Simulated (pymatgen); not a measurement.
# SmGa₄Ni with part of its Sm replaced by Er

SmGa₄Ni (space group Cmcm, No. 63); a = 4.183 Å, b = 15.430 Å and c = 6.537 Å (computed by DFT). Kinematic patterns for neutrons of 1.622 Å, with 30 % of the Sm atoms replaced at random by Er. Each pattern is scaled to its strongest line.

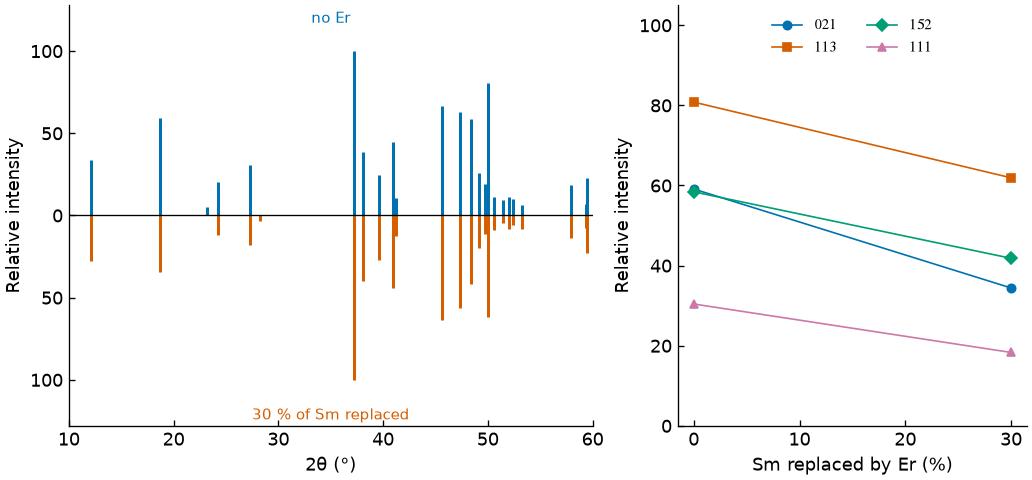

(021) at 18.72° changes most, from 59 % of the strongest line to 34 %. The cell was kept fixed, so the lines stay where they are; in a real solid solution the lattice constants would change too and shift them. The structure is taken as given: this run doesn't tell whether it is the form that the compound takes at room conditions.

Wall times of the underlying runs (pymatgen, neutron powder pattern, SmGa4Ni): 2 runs, 2.2 to 2.3 s each, on 1 thread of AMD EPYC 7R43 (Zen 3), shared host.
